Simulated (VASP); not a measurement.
# Core-hole spectrum of SiC

Aim: an X-ray absorption edge of SiC by the supercell core-hole method. The cell has space group P6_3mc, a computed entry that need not be the common form of this compound. The start is a computed cell from the Materials Project.

Program: VASP 6.6.1. Level of theory: PBE; plane waves and PAW (Si, C), in the first sound run; inputs show where later runs differ. Results are calculated unless marked as measured.

**1. The host crystal**

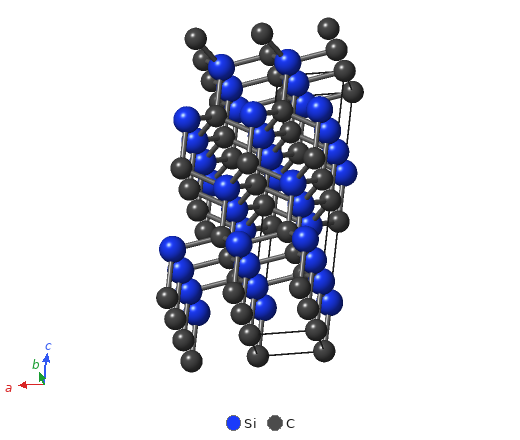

Start, viewed from a free direction; silicon blue, carbon dark grey. 2×3×1 cells are drawn. Bonds to atoms that aren't drawn are left out. Some periodic images of atoms are drawn too.

As a file:

```xyz
8
Lattice="3.0757 0.0000 0.0000 -1.5378 2.6636 0.0000 0.0000 0.0000 10.0706" Properties=species:S:1:pos:R:3 pbc="T T T"
Si    0.0000    0.0000    1.8922
Si    0.0000    0.0000    6.9275
Si    0.0000    1.7758    4.4094
Si    1.5378    0.8879    9.4447
C     0.0000    0.0000    0.0046
C     0.0000    0.0000    5.0400
C     0.0000    1.7758    2.5157
C     1.5378    0.8879    7.5510
```

**2. Relaxation**

The atoms are relaxed first inside the given cell, which is kept (ISIF = 2), since local probes depend on the positions.

The input, INCAR:

```
SYSTEM = SiC
PREC = Accurate
ENCUT = 520
EDIFF = 1E-06
NELM = 100
ISMEAR = 0
SIGMA = 0.05
LREAL = .FALSE.
ALGO = Normal
GGA = PE
NBANDS = 24
LWAVE = .FALSE.
LCHARG = .FALSE.
KPAR = 8
IBRION = 2
NSW = 60
ISIF = 2
EDIFFG = -0.01
```

The input, POSCAR:

```
SiC
1.0
    3.0756941497      0.0000000000      0.0000000000
   -1.5378470748      2.6636292679      0.0000000000
    0.0000000000      0.0000000000     10.0706464800
Si C
4 4
Direct
    0.0000000000      0.0000000000      0.1878943800
    0.0000000000      0.0000000000      0.6878943800
    0.3333333333      0.6666666667      0.4378419800
    0.6666666667      0.3333333333      0.9378419800
    0.0000000000      0.0000000000      0.0004600500
    0.0000000000      0.0000000000      0.5004600500
    0.3333333333      0.6666666667      0.2498025900
    0.6666666667      0.3333333333      0.7498025900
```

The input, KPOINTS:

```
Automatic mesh
0
Gamma
8 8 2
0 0 0
```

Potentials, in the order of the species: Si and C (PBE family, release 64).

Launch:

```console
mpirun -np 8 vasp_std
```

The log of the run:

```text
[banner, memory and clock lines left out]
running    8 mpi-ranks, on    1 nodes
 distrk:  each k-point on    1 cores,    8 groups
 distr:  one band on    1 cores,    1 groups

 POSCAR found type information on POSCAR SiC
 POSCAR found :  2 types and       8 ions
|                                                                             |
|           W    W    AA    RRRRR   N    N  II  N    N   GGGG   !!!           |
|           W    W   A  A   R    R  NN   N  II  NN   N  G    G  !!!           |
|           W    W  A    A  R    R  N N  N  II  N N  N  G       !!!           |
|           W WW W  AAAAAA  RRRRR   N  N N  II  N  N N  G  GGG   !            |
|           WW  WW  A    A  R   R   N   NN  II  N   NN  G    G                |
|           W    W  A    A  R    R  N    N  II  N    N   GGGG   !!!           |
|                                                                             |
|     For optimal performance we recommend to set                             |
|       NCORE = 2 up to number-of-cores-per-socket                            |
|     NCORE specifies how many cores store one orbital (NPAR=cpu/NCORE).      |
|     This setting can greatly improve the performance of VASP for DFT.       |
|     The default, NCORE=1 might be grossly inefficient on modern             |
|     multi-core architectures or massively parallel machines. Do your        |
|     Unfortunately you need to use the default for GW and RPA                |
|     calculations (for HF NCORE is supported but not extensively tested      |
|     yet).                                                                   |
|                                                                             |

 LDA part: xc-table for (Slater+PW92), standard interpolation
 POSCAR, INCAR and KPOINTS ok, starting setup
 FFT: planning ... GRIDC
 FFT: planning ... GRID_SOFT
 FFT: planning ... GRID
 WAVECAR not read
 entering main loop
       N       E                     dE             d eps       ncg     rms          rms(c)
DAV:   1     0.762476079918E+02    0.76248E+02   -0.14639E+04   960   0.121E+03
DAV:   2    -0.610339750900E+02   -0.13728E+03   -0.12921E+03  1368   0.198E+02
DAV:   3    -0.676020289111E+02   -0.65681E+01   -0.65350E+01  1280   0.419E+01
DAV:   4    -0.676843103258E+02   -0.82281E-01   -0.82217E-01  1240   0.561E+00
DAV:   5    -0.676858782499E+02   -0.15679E-02   -0.15677E-02  1264   0.725E-01    0.177E+01
DAV:   6    -0.604370173942E+02    0.72489E+01   -0.21330E+01  1208   0.209E+01    0.794E+00
DAV:   7    -0.602606980444E+02    0.17632E+00   -0.20405E+00  1336   0.667E+00    0.341E+00
DAV:   8    -0.602301767457E+02    0.30521E-01   -0.11516E-01  1168   0.171E+00    0.981E-01
DAV:   9    -0.602277386559E+02    0.24381E-02   -0.16477E-02  1232   0.724E-01    0.163E-01
DAV:  10    -0.602282288712E+02   -0.49022E-03   -0.13932E-03  1216   0.195E-01    0.776E-02
DAV:  11    -0.602283051485E+02   -0.76277E-04   -0.20002E-04  1216   0.914E-02    0.161E-02
DAV:  12    -0.602283073187E+02   -0.21702E-05   -0.83759E-06  1216   0.166E-02    0.576E-03
DAV:  13    -0.602283082493E+02   -0.93058E-06   -0.53055E-07   880   0.436E-03
   1 F= -.60228308E+02 E0= -.60228308E+02  d E =-.602283E+02
 curvature:   0.00 expect dE= 0.000E+00 dE for cont linesearch  0.000E+00
 trial: gam= 0.00000 g(F)=  0.289E-05 g(S)=  0.000E+00 ort = 0.000E+00 (trialstep = 0.100E+01)
 search vector abs. value=  0.289E-05
 reached required accuracy - stopping structural energy minimisation
```

Wall time 4.2 s (8 MPI ranks of AMD EPYC 9R45, shared host); peak memory 1.6 GiB.

The logs omit lines about the potential files and the build; timing stands in the text.

OUTCAR, selected parts (step 2):

```text
ion  position               nearest neighbor table
   1  0.000  0.000  0.188-   7 1.88   7 1.88   7 1.88   5 1.89   3 3.08   3 3.08   3 3.08   4 3.08
                             4 3.08   4 3.08
   2  0.000  0.000  0.688-   8 1.88   8 1.88   8 1.88   6 1.89   4 3.08   4 3.08   4 3.08   3 3.08
                             3 3.08   3 3.08
   3  0.333  0.667  0.438-   6 1.88   6 1.88   6 1.88   7 1.89   1 3.08   1 3.08   1 3.08   2 3.08
                             2 3.08   2 3.08
   4  0.667  0.333  0.938-   5 1.88   5 1.88   5 1.88   8 1.89   2 3.08   2 3.08   2 3.08   1 3.08
                             1 3.08   1 3.08
   5  0.000  0.000  0.000-   4 1.88   4 1.88   4 1.88   1 1.89
   6  0.000  0.000  0.500-   3 1.88   3 1.88   3 1.88   2 1.89
   7  0.333  0.667  0.250-   1 1.88   1 1.88   1 1.88   3 1.89
   8  0.667  0.333  0.750-   2 1.88   2 1.88   2 1.88   4 1.89

  LATTYP: Found a hexagonal cell.
 ALAT       =     3.0756941497
 C/A-ratio  =     3.2742678530

 Subroutine GETGRP returns: Found 12 space group operations
 (whereof  6 operations were pure point group operations)

The static configuration has the point symmetry C_3v.
 The point group associated with its full space group is C_6v.

 Found     20 irreducible k-points:

   k-points           NKPTS =     20   k-points in BZ     NKDIM =     20   number of bands    NBANDS=     24

   dimension x,y,z NGX =    24 NGY =   24 NGZ =   80
   dimension x,y,z NGXF=    48 NGYF=   48 NGZF=  160

   ENCUT  =  520.0 eV  38.22 Ry    6.18 a.u.   5.72  5.72 18.72*2*pi/ulx,y,z

   NELECT =      32.0000    total number of electrons

 k-points in reciprocal lattice and weights: Automatic mesh
   0.00000000  0.00000000  0.00000000       0.008
   0.12500000  0.00000000  0.00000000       0.047
   0.25000000  0.00000000  0.00000000       0.047
   0.37500000  0.00000000  0.00000000       0.047
   0.50000000  0.00000000  0.00000000       0.023
   0.12500000  0.12500000  0.00000000       0.047
   0.25000000  0.12500000  0.00000000       0.094
   0.37500000  0.12500000  0.00000000       0.094
   0.25000000  0.25000000  0.00000000       0.047
[...]
0.25000000  0.25000000  0.50000000       0.047
   0.37500000  0.25000000  0.50000000       0.047

 average (electrostatic) potential at core
       1 -80.3113       2 -80.3113       3 -80.3551       4 -80.3551       5 -44.7665
       6 -44.7665       7 -44.7045       8 -44.7045

 E-fermi :   8.5011

 k-point     1 :       0.0000    0.0000    0.0000
  band No.  band energies     occupation
    ...
     12       7.6285      2.00000
     13       7.6285      2.00000
     14       8.1580      2.00000
     15       8.2116      2.00000
     16       8.2116      2.00000
     17      13.3274      0.00000
     18      13.9066      0.00000
     19      14.5325      0.00000
     20      14.5511      0.00000
     21      15.2022      0.00000
    ...

 k-point     2 :       0.1250    0.0000    0.0000
  band No.  band energies     occupation
    ...
     12       7.1878      2.00000
     13       7.2671      2.00000
     14       7.2687      2.00000
     15       7.9747      2.00000
     16       8.0822      2.00000
     17      13.4786      0.00000
     18      14.1430      0.00000
     19      14.2370      0.00000
     20      14.9151      0.00000
     21      15.1669      0.00000
    ...

 k-point     3 :       0.2500    0.0000    0.0000
  band No.  band energies     occupation
    ...
     12       5.7630      2.00000
     13       6.5462      2.00000
     14       6.5862      2.00000
     15       7.3777      2.00000
     16       7.6645      2.00000
     17      12.0038      0.00000
     18      12.5123      0.00000
     19      13.2946      0.00000
     20      14.3456      0.00000
     21      14.9413      0.00000
    ...

  Total        2.0133963      2.0133963      1.9443753      0.0000000      0.0000000      0.0000000
  in kB       39.0989940     39.0989940     37.7586461      0.0000000      0.0000000      0.0000000
  external PRESSURE =      38.6522114 kB  Pullay stress =       0.0000000 kB

  energy-cutoff  :      520.00
  volume of cell :       82.50
      direct lattice vectors                 reciprocal lattice vectors
     3.075694150  0.000000000  0.000000000     0.325129857  0.187713811  0.000000000
    -1.537847075  2.663629268  0.000000000     0.000000000  0.375427621  0.000000000
     0.000000000  0.000000000 10.070646480     0.000000000  0.000000000  0.099298491

 POSITION                                       TOTAL-FORCE (eV/Angst)
 -----------------------------------------------------------------------------------
      0.00000      0.00000      1.89222        -0.000000     -0.000000      0.001226
      0.00000      0.00000      6.92754        -0.000000      0.000000      0.001226
     -0.00000      1.77575      4.40935         0.000000      0.000000     -0.002730
      1.53785      0.88788      9.44468        -0.000000     -0.000000     -0.002730
      0.00000      0.00000      0.00463         0.000000      0.000000     -0.002398
      0.00000      0.00000      5.03996         0.000000      0.000000     -0.002398
     -0.00000      1.77575      2.51567         0.000000     -0.000000      0.003903
      1.53785      0.88788      7.55100        -0.000000     -0.000000      0.003903
 -----------------------------------------------------------------------------------
    total drift:                               -0.000000     -0.000000      0.000098

  FREE ENERGIE OF THE ION-ELECTRON SYSTEM (eV)
  ---------------------------------------------------
  free  energy   TOTEN  =       -60.2283082493 eV

  energy  without entropy=      -60.2283082493  energy(sigma->0) =      -60.22830825

 reached required accuracy - stopping structural energy minimisation

[... 3 further parts left out ...]
```

CONTCAR:

```
SiC
   1.00000000000000
     3.0756941496999999    0.0000000000000000    0.0000000000000000
    -1.5378470747999999    2.6636292679000002    0.0000000000000000
     0.0000000000000000    0.0000000000000000   10.0706464800000006
  Si              C
     4     4
Direct
     0.0000000000000000    0.0000000000000000    0.1878943800000030
     0.0000000000000000    0.0000000000000000    0.6878943800000030
     0.3333333332999970    0.6666666667000030    0.4378419800000017
     0.6666666667000030    0.3333333332999970    0.9378419800000017
     0.0000000000000000    0.0000000000000000    0.0004600500000009
     0.0000000000000000    0.0000000000000000    0.5004600500000009
     0.3333333332999970    0.6666666667000030    0.2498025900000016
     0.6666666667000030    0.3333333332999970    0.7498025900000016
```

The run keeps the 12 symmetry operations of its start, so it cannot find a distortion of lower symmetry.

No atom moved by 0.005 Å in the relaxation.

Numbers from this step:

| Property | Result |
| --- | --- |
| free energy (TOTEN) | -60.2283 eV |
| Fermi energy | 8.501 eV |
| pressure | 3.865 GPa |

At PBE, with these data sets, the largest force is down to 0.0039 eV/Å.

(Continued in part 2 of 5.)

[Lines on the potential files, build, host, timing and source positions are cut from VASP's logs without a mark.]

[Logs are printed without paths, hosts, clocks, repeated set-up lines and the standing remarks that a program may print on its own settings, such as how far it seeks lower states.]

[Hosts, paths, dates, database ids (printed as entryN), source tags and the programs' standing remarks are cut or masked in the printed files.]
